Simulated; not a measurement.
# Run report: Hg, single-point calculation

The run: single-point calculation of Hg (P-1, 3 atoms in the cell). Method and program: DFT PBE, scalar-relativistic, plane waves, PAW, no spin polarisation.

The structure derives from a Materials Project entry. It belongs to a series of runs on one base structure; here: as before, with the keys of group bands set back to the reference's. Figures and captions count atoms from 1; the log counts them from 0 in places.

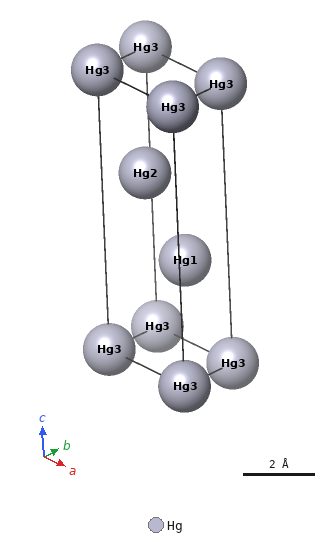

**Figure 1.** The input geometry (spheres-only view of the cell of the calculation, seen slightly off an axis; atoms are numbered from 1 in the order of the input).

**Input**
```yaml
crystal:
  lattice:
    - [3.3205578694, 0.0, 0.0]
    - [-1.4721436807, 3.0761348998, 0.0]
    - [-0.9583293978, -1.3972993748, 8.1206091033]
  atoms:
    - { symbol: Hg, position: [0.58607012, 0.74142229, 0.33525781] }
    - { symbol: Hg, position: [0.41392988, 0.25857771, 0.66474219] }
    - { symbol: Hg, position: [0.0, 0.0, 0.0] }
basis: {}
kpoints:
  mp_grid: { grid: [6, 6, 2] }
hamiltonian:
  xc: pbe
scf:
  occupations: { method: gaussian, width: 0.1 }
  max_iter: 65
output:
  forces: true
  stress: true
  eigenvalues: true
```

Run as:
```bash
dft run input.yaml --threads 1 --pin off --max-ram 1331MiB --backend cpu --events-out ev --progress --plain --runs-dir out
```

**The program's output**
```
Engine: dft, x86_64-unknown-linux-gnu
Pseudopotentials: kind: paw
Pseudopotential: Hg, paw, valence charge 20, recommended cutoff 420 eV (normal), Hg.paw
Functional definition: PBE
  parameter kappa = 0.804
  parameter beta = 0.06672455060314922
  exchange = pbe_x(kappa = kappa, mu = beta*pi^2/3)
  correlation = pbe_c(beta = beta)
Crystal: 3 atoms, lattice volume = 82.948 Å³
Basis set: ecut = 420 eV, 1623 PW (Γ), exchange–correlation on 48×48×120 points (8 copies of the dense FFT grid, shifted against one another)
Bands: 36, of which v1, the nominal top of the filled ones, is band 30 counted from 1 (29 counted from 0)
Symmetry: 2 space group operations
Space group: P-1 (ITA 2), of the structure as read, at distance tolerance 4.4e-5 Å
k-points: 40 of 72
Non-local potential: Hg, projectors of the file, l = 0: 3, l = 1: 2, l = 2: 2, l = 3: 1
PAW form: soft (Blöchl's): semilocal exchange-correlation on the pseudo side does not see the compensation charge
PAW one-centre angular grid: Hg, 590 points (default); XC on 64 Gauss nodes
Initial density: superposition of atomic densities (neutral atoms: chi_scale 0, normalization atom), corrected by the library's trained network
Initial wavefunctions: pseudopotential atomic-orbital guess
Functional: x = pbe(κ = 0.804, μ = 0.2195149727645171), c = pbe(β = 0.06672455060314922)
SCF iter   1: F=—  HF=-41440.339718 eV  |F-HF|=—  |Δ(HF+E_count)|=         —  Δρ=1.17e-3  dr2=1.46e-3  ethr=1.77e-3  ⟨swp⟩=6.0  Hψ=5262  notcnv=0  defer=2
preconditioner: auto → Kerker (q_TF=auto, 2.585 Å⁻¹)  [metal: Δε(μ)=0.086 eV  Ē_g=10.628 eV  σ=0.100 eV  W_gap=0.44  n_scr=28 (ndim 8)  ℏωp=24.5 eV  f_vac=0.001  D(μ)=0.37/eV (n_scr^D=2)]
SCF iter   2: F=—  HF=-41440.341268 eV  |F-HF|=—  |Δ(HF+E_count)|=   1.55e-3  Δρ=7.56e-4  dr2=8.24e-4  ethr=2.43e-6  ⟨swp⟩=2.2  Hψ=2459  notcnv=0  defer=4
SCF iter   3: F=—  HF=-41440.341241 eV  |F-HF|=—  |Δ(HF+E_count)|=   2.75e-5  Δρ=2.34e-4  dr2=1.05e-4  ethr=1.37e-6  ⟨swp⟩=2.2  Hψ=2050  notcnv=0  defer=4
SCF iter   4: F=—  HF=-41440.341238 eV  |F-HF|=—  |Δ(HF+E_count)|=   2.68e-6  Δρ=9.55e-5  dr2=2.92e-5  ethr=1.75e-7  ⟨swp⟩=2.4  Hψ=2388  notcnv=0  defer=4
SCF iter   5: F=—  HF=-41440.341237 eV  |F-HF|=—  |Δ(HF+E_count)|=   7.63e-7  Δρ=4.44e-5  dr2=6.03e-6  ethr=4.87e-8  ⟨swp⟩=1.8  Hψ=1525  notcnv=0  defer=4
SCF iter   6: F=—  HF=-41440.341237 eV  |F-HF|=—  |Δ(HF+E_count)|=   5.59e-7  Δρ=1.68e-5  dr2=7.59e-7  ethr=1.01e-8  ⟨swp⟩=2.0  Hψ=1489  notcnv=0  defer=4
SCF iter   7: F=-41440.341237 eV  HF=-41440.341237 eV  |F-HF|=6.69e-9  |Δ(HF+E_count)|=   3.39e-8  Δρ=4.69e-6  dr2=2.89e-8  ethr=1.67e-10  ⟨swp⟩=6.7  Hψ=6573  notcnv=0
SCF 1 converged in 7 iterations: F = -41440.341237 eV  dr2 = 2.89e-8
  greatest PAW one-centre occupation: 1.000 electrons in one spin orbital (limit 2), on the Hg atom at site 1 (counted from 0), in its partial waves of l = 0
SCF converged after 7 iterations
Free energy (F): -41440.341237 eV
Harris-Foulkes:  -41440.341237 eV  (|F-HF|=6.69e-9)
Internal energy: -41440.339323 eV  (E = F + TS)
E sigma→0 (E₀):  -41440.340280 eV
Entropy (-TS):   -0.001913 eV (-0.638 meV/atom)
Fermi energy:    11.699986 eV
--- Per-component energies (eV) ---
  E_band       = -1311.528606
  E_kinetic    = 1813.724509
  E_local      = -8226.853327  (includes V_loc(G=0)·N_el)
  E_nonlocal   = 217.988249
  E_hartree    = 3500.922511
  E_xc         = -661.222274
  E_vxc        = -786.492712  (∫ρ·V_xc dr)
  E_paw        = -29836.331934  (= ΣΔE_a)
  E_vpaw       = -1331.740420  (= ΣTr[D̂ρ^β])
  E_aug_tail   = 0.002753  (compensation charges beyond the density's cutoff)
  E_ewald      = -8248.569811
  E_smearing   = -0.001913  (= −TS)
  E_closure    = -0.000000  (closes the sum)
  Σ components = -41440.341237   (vs F -41440.341237, Δ=0.00e0)
--- Forces (eV/Å), atoms counted from 1 ---
  atom   1  Hg     0.03657394    -0.03052498    -0.03522249
  atom   2  Hg    -0.03657394     0.03052498     0.03522249
  atom   3  Hg     0.00000000     0.00000000     0.00000000
  max |Σ_I F_I| component: 0.00e0 eV/Å
--- Stress (GPa, compression-positive) ---
        0.181355       0.594323      -0.332855
        0.594323       0.412008      -0.577838
       -0.332855      -0.577838       0.774201
  P = ⅓ Tr σ = 0.4559 GPa (4.559 kbar)
--- Band table (eV; the first three rows and the last of 40) ---
  k-point 0: bands = ["-102.5022", "-102.5019", "-102.4497", "-50.9568", "-50.9476", "-50.9444", "-50.9422", "-50.9421", "-50.9402", "-50.9009", "-50.8894", "-50.8869", "4.0839", "4.8068", "4.8662", "5.1918", "5.2235", "5.2877", "5.3985", "5.4863", "5.5276", "5.5802", "5.7337", "5.8761", "6.0173", "6.0228", "6.0560", "6.1599", "7.1613", "7.2096", "15.5194", "15.5918", "22.0169", "22.2264", "23.0445", "23.3161"]
  k-point 1: bands = ["-102.5022", "-102.5019", "-102.4497", "-50.9576", "-50.9467", "-50.9444", "-50.9423", "-50.9420", "-50.9401", "-50.9011", "-50.8895", "-50.8869", "4.6313", "4.6999", "4.7434", "5.1685", "5.2757", "5.3037", "5.3435", "5.4143", "5.5722", "5.6132", "5.6802", "5.6825", "5.6875", "5.8641", "5.9955", "6.0967", "6.3071", "10.3647", "11.1273", "21.2188", "21.3579", "21.3649", "22.6332", "23.6860"]
  k-point 2: bands = ["-102.5022", "-102.5019", "-102.4496", "-50.9564", "-50.9486", "-50.9462", "-50.9440", "-50.9423", "-50.9408", "-50.9010", "-50.8913", "-50.8877", "4.5410", "4.9324", "5.0025", "5.2072", "5.2466", "5.3058", "5.3714", "5.5825", "5.6155", "5.6686", "5.6870", "5.8081", "5.8266", "5.8508", "6.0780", "6.0910", "7.4328", "8.2331", "15.0703", "16.5092", "18.4526", "19.1462", "22.0244", "22.1311"]
  k-point 39: bands = ["-102.5018", "-102.5017", "-102.4494", "-50.9591", "-50.9567", "-50.9521", "-50.9479", "-50.9477", "-50.9439", "-50.9015", "-50.8996", "-50.8936", "4.7320", "4.7809", "4.9469", "5.0009", "5.3690", "5.3736", "5.3821", "5.4162", "5.8699", "5.9040", "6.2100", "6.2275", "6.2686", "6.3112", "6.3385", "10.1175", "10.1405", "11.1705", "11.5358", "14.2576", "15.1854", "15.7490", "17.0183", "19.4000"]
```

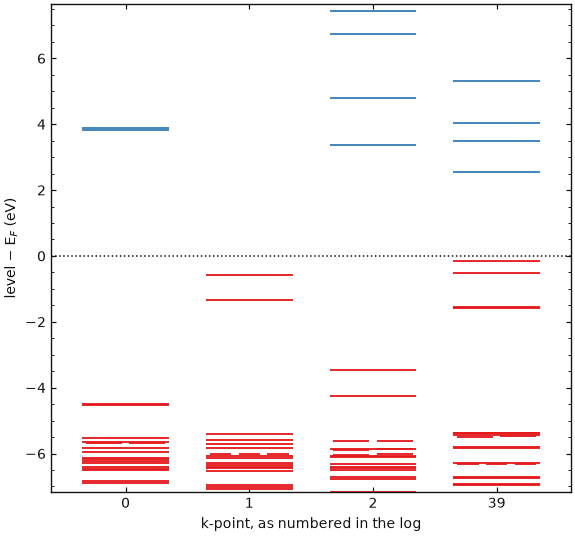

**Figure 2.** Kohn–Sham levels near the Fermi level (dotted) at the few k-points that the log prints; levels within 0.02 eV of each other stand side by side. The system is metallic on the full mesh.

**Key numbers**

| quantity | value |
| --- | --- |
| outcome | converged |
| space group (tolerance 0.01 Å) | P-1 (2) |
| electrons treated | 60 |
| free energy | −41440.3412 eV |
| Fermi energy | 11.700 eV |
| gap on the k-point mesh | none (metallic) |
| pressure | 0.46 GPa |
| largest force (length of the vector) | 0.059 eV/Å |
| hardware | 1 thread of an x86-64 CPU, shared host |
| wall time | 12 s |
| peak memory | 0.39 GiB |

Spin–orbit coupling is left out, which matters for Hg.
